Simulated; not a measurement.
# Run report: InTe, single-point calculation

System: InTe (2 atoms in the cell).
Method: DFT BLYP, scalar-relativistic, plane waves, PAW, no spin polarisation.

The structure derives from an entry of the Crystallography Open Database. It belongs to a series of runs on one base structure; here: volume 26.346 Å³/atom.

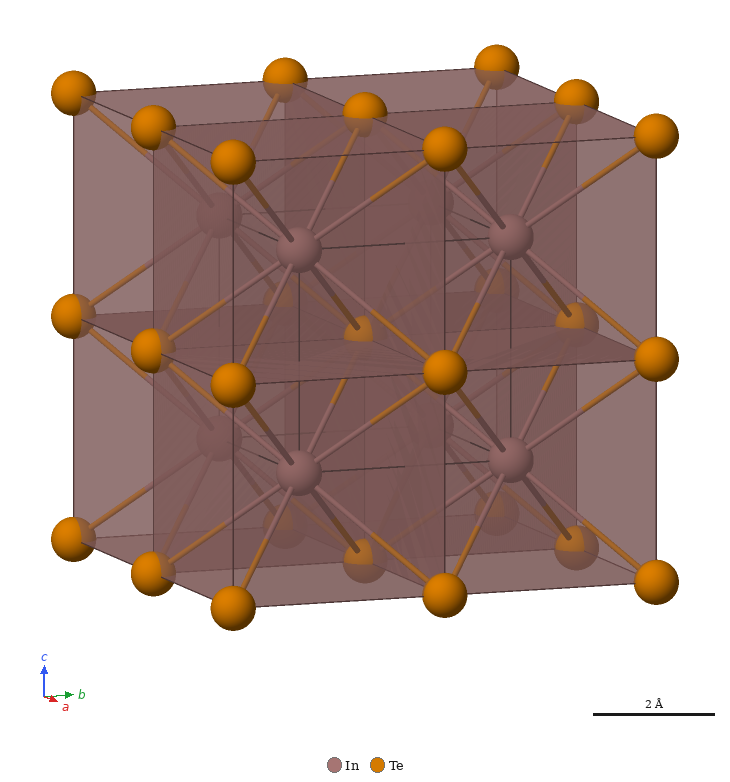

Figure 1. The structure as given in the input (polyhedral view of the cell of the calculation, seen slightly off an axis; polyhedra are completed across the faces of the cell). An atom can appear more than once, as a periodic image.

Input:
```yaml
crystal:
  lattice:
    - [3.7489812462, 0.0, 0.0]
    - [0.0, 3.7489812462, 0.0]
    - [0.0, 0.0, 3.7489812462]
  atoms:
    - { symbol: In, position: [0.0, 0.0, 0.0] }
    - { symbol: Te, position: [0.5, 0.5, 0.5] }
basis:
  ecutwfc: 420
  ecutrho_ratio: 4
kpoints:
  mp_grid: { grid: [6, 6, 6] }
hamiltonian:
  xc: blyp
scf:
  occupations: { method: gaussian, width: 0.05 }
output:
  forces: true
  stress: true
  eigenvalues: true
```

Hardware: 4 threads of Arm Neoverse V2, 24 GiB of memory available, shared host.

Command:
```bash
dft run input.yaml --threads 4 --pin off --max-ram 8192MiB --backend cpu --events-out ev --progress --plain --runs-dir out
```

Output:
```
Engine: dft, aarch64-unknown-linux-gnu
Pseudopotentials: kind: paw
Pseudopotential: In, paw, valence charge 13, recommended cutoff 420 eV (normal), In.paw
Pseudopotential: Te, paw, valence charge 16, recommended cutoff 420 eV (normal), Te.paw
Functional definition: BLYP
  parameter beta = 0.0042
  parameter a = 0.04918
  parameter b = 0.132
  parameter c = 0.2533
  parameter d = 0.349
  exchange = b88_x(beta = beta)
  correlation = lyp_c(a = a, b = b, c = c, d = d)
Crystal: 2 atoms, lattice volume = 52.691 Å³
Basis set: ecut = 420 eV, 1021 PW (Γ), exchange–correlation on 54×54×54 points (8 copies of the dense FFT grid, shifted against one another)
Bands: 19, of which v1, the nominal top of the filled ones, is band 15 counted from 1 (14 counted from 0)
Symmetry: 48 space group operations
Space group: Pm-3m (ITA 221), of the structure as read, at distance tolerance 3.7e-5 Å
k-points: 20 of 216
Non-local potential: In, projectors of the file, l = 0: 2, l = 1: 2, l = 2: 2, l = 3: 2
Non-local potential: Te, projectors of the file, l = 0: 2, l = 1: 2, l = 2: 2, l = 3: 2
PAW form: soft (Blöchl's): semilocal exchange-correlation on the pseudo side does not see the compensation charge
PAW frozen core: In, regenerated for the run's functional, and the local potential with it (the file was generated under x = pbe(κ = 0.804, μ = 0.2195149727645171), c = pbe(β = 0.06672455060314922))
PAW frozen core: Te, regenerated for the run's functional, and the local potential with it (the file was generated under x = pbe(κ = 0.804, μ = 0.2195149727645171), c = pbe(β = 0.06672455060314922))
PAW one-centre angular grid: In, 590 points (default); XC on 64 Gauss nodes
PAW one-centre angular grid: Te, 590 points (default); XC on 64 Gauss nodes
Initial density: superposition of atomic densities (neutral atoms: chi_scale 0, normalization atom), corrected by the library's trained network
Initial wavefunctions: pseudopotential atomic-orbital guess
Functional: x = b88, c = lyp
SCF iter   1: F=—  HF=-12610.794769 eV  |F-HF|=—  |Δ(HF+E_count)|=         —  Δρ=8.05e-3  dr2=5.22e-2  ethr=1.77e-3  ⟨swp⟩=6.9  Hψ=2048  notcnv=0
preconditioner: auto → Kerker (q_TF=auto, 2.470 Å⁻¹)  [metal: Δε(μ)=0.050 eV  Ē_g=14.518 eV  σ=0.050 eV  W_gap=0.48  n_scr=18 (ndim 8)  ℏωp=22.3 eV  f_vac=0.000  D(μ)=2.95/eV (n_scr^D=26)]
SCF iter   2: F=—  HF=-12610.785153 eV  |F-HF|=—  |Δ(HF+E_count)|=   9.62e-3  Δρ=4.68e-3  dr2=1.39e-2  ethr=1.80e-4  ⟨swp⟩=1.9  Hψ=599  notcnv=0  defer=5
SCF iter   3: F=—  HF=-12610.783080 eV  |F-HF|=—  |Δ(HF+E_count)|=   2.07e-3  Δρ=1.23e-3  dr2=1.05e-3  ethr=4.79e-5  ⟨swp⟩=2.4  Hψ=673  notcnv=0  defer=5
SCF iter   4: F=—  HF=-12610.782977 eV  |F-HF|=—  |Δ(HF+E_count)|=   1.03e-4  Δρ=4.90e-4  dr2=1.47e-4  ethr=3.64e-6  ⟨swp⟩=2.2  Hψ=653  notcnv=0  defer=5
SCF iter   5: F=—  HF=-12610.783023 eV  |F-HF|=—  |Δ(HF+E_count)|=   4.62e-5  Δρ=8.15e-5  dr2=4.34e-6  ethr=5.08e-7  ⟨swp⟩=3.0  Hψ=662  notcnv=0  defer=5
SCF iter   6: F=—  HF=-12610.783043 eV  |F-HF|=—  |Δ(HF+E_count)|=   2.02e-5  Δρ=1.62e-5  dr2=1.05e-7  ethr=1.50e-8  ⟨swp⟩=2.0  Hψ=665  notcnv=0  defer=5
SCF iter   7: F=-12610.783043 eV  HF=-12610.783043 eV  |F-HF|=5.99e-9  |Δ(HF+E_count)|=   8.02e-8  Δρ=4.41e-6  dr2=7.34e-9  ethr=3.45e-10  ⟨swp⟩=6.7  Hψ=1759  notcnv=0
SCF 1 converged in 7 iterations: F = -12610.783043 eV  dr2 = 7.34e-9
  greatest PAW one-centre occupation: 0.999 electrons in one spin orbital (limit 2), on the Te atom at site 1 (counted from 0), in its partial waves of l = 2
```

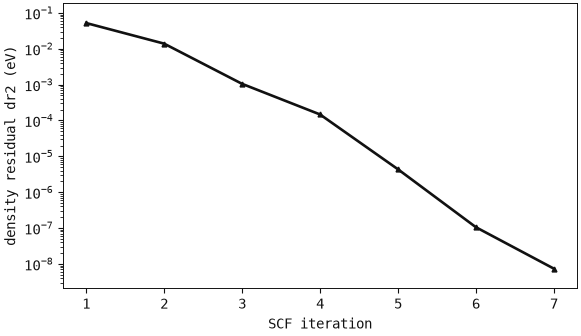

Figure 2. Convergence of the self-consistent field: density residual dr2 against the SCF iteration. The residual falls at every step.

```
SCF converged after 7 iterations
Free energy (F): -12610.783043 eV
Harris-Foulkes:  -12610.783043 eV  (|F-HF|=5.99e-9)
Internal energy: -12610.778649 eV  (E = F + TS)
E sigma→0 (E₀):  -12610.780846 eV
Entropy (-TS):   -0.004394 eV (-2.197 meV/atom)
Fermi energy:    11.650970 eV
--- Per-component energies (eV) ---
  E_band       = -219.175172
  E_kinetic    = 425.519944
  E_local      = -2064.442426  (includes V_loc(G=0)·N_el)
  E_nonlocal   = 52.633531
  E_hartree    = 1120.416402
  E_xc         = -337.582061
  E_vxc        = -201.294000  (∫ρ·V_xc dr)
  E_paw        = -8850.619669  (= ΣΔE_a)
  E_vpaw       = -672.423871  (= ΣTr[D̂ρ^β])
  E_aug_tail   = -0.000188  (compensation charges beyond the density's cutoff)
  E_ewald      = -2956.487454
  E_core_change = -0.216728  (= ΣΔE_core)
  E_smearing   = -0.004394  (= −TS)
  E_closure    = -0.000000  (closes the sum)
  Σ components = -12610.783043   (vs F -12610.783043, Δ=0.00e0)
--- Forces (eV/Å), atoms counted from 1 ---
  atom   1  In     0.00000000     0.00000000     0.00000000
  atom   2  Te     0.00000000     0.00000000    -0.00000000
  max |Σ_I F_I| component: 1.05e-30 eV/Å
--- Stress (GPa, compression-positive) ---
       10.291908       0.000000       0.000000
        0.000000      10.291908      -0.000000
        0.000000       0.000000      10.291908
  P = ⅓ Tr σ = 10.2919 GPa (102.919 kbar)
--- Band table (eV; the first three rows and the last of 20) ---
  k-point 0: bands = ["-25.0572", "-25.0572", "-25.0500", "-25.0500", "-25.0500", "-2.9789", "-2.9789", "-2.8570", "-2.8570", "-2.8570", "-1.1453", "8.5251", "10.1097", "10.1097", "10.1097", "16.0132", "16.0132", "19.3583", "19.3583"]
  k-point 1: bands = ["-25.0572", "-25.0549", "-25.0506", "-25.0506", "-25.0500", "-2.9769", "-2.9522", "-2.8700", "-2.8700", "-2.8563", "-0.9228", "7.0878", "10.3809", "10.3809", "10.8467", "16.2279", "17.0262", "18.3047", "18.3047"]
  k-point 2: bands = ["-25.0570", "-25.0517", "-25.0517", "-25.0503", "-25.0498", "-2.9730", "-2.8994", "-2.8957", "-2.8957", "-2.8548", "-0.3600", "5.1751", "11.0706", "11.0706", "11.9013", "15.3447", "16.4642", "16.4642", "16.8318"]
  k-point 19: bands = ["-25.0545", "-25.0545", "-25.0545", "-25.0430", "-25.0430", "-2.9714", "-2.9714", "-2.9714", "-2.7934", "-2.7934", "1.5950", "8.7171", "8.7171", "8.7171", "9.1392", "11.3608", "11.3608", "11.3608", "27.6465"]
```

Results in brief:

- outcome: converged
- space group (tolerance 0.01 Å): Pm-3m (221)
- electrons treated: 29
- free energy: −12610.7830 eV
- Fermi energy: 11.651 eV
- gap on the k-point mesh: none (metallic)
- pressure: 10.29 GPa
- largest force (length of the vector): under 0.001 eV/Å
- wall time: 0.51 s (CPU time 1.5 s)
- peak memory: 0.33 GiB

The cell is under a pressure of 10.3 GPa at this level, so it is not at its equilibrium volume.
